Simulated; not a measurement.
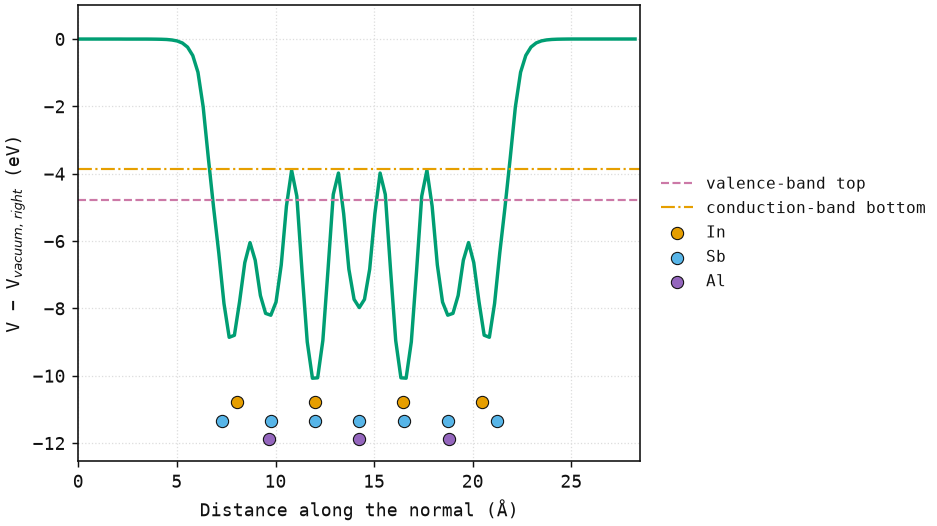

Plane-averaged electrostatic potential energy of an electron across the slab; circles at the bottom mark the heights of the atoms (positions after relaxation).

Calculation on a (100) slab cut from AlInSb₂ (P-4m2), of composition Al₃In₄Sb₇ (not the bulk's), ended by InSb planes, 14 atoms in the cell.

Level of theory: DFT r2SCAN, scalar-relativistic, plane waves, PAW, no spin polarisation, 6×4×1 k mesh, 500 eV cutoff, Gaussian smearing of 0.05 eV.

Q: What are the ionisation potential and the electron affinity of the slab?

A: From the vacuum level at the right face the ionisation potential is 4.79 eV and the electron affinity 3.87 eV; the left face gives the same. The slab's gap, their difference before rounding, is 0.92 eV. The two vacuum levels agree, so the slab has no net dipole along its normal.

Q: How thick are slab and vacuum?

A: The outermost atoms are 13.9 Å apart, which leaves 14.6 Å of vacuum in a cell 28.5 Å high.

Spin-orbit coupling is left out, which matters for Sb.

Run time: the r2SCAN relaxation behind this (14 atoms in its input) took 25 min on 2 threads of Intel Xeon at 2.5 GHz (Skylake/Cascade Lake), with a peak memory of 3 GiB. The host was shared, and the program was a development build.
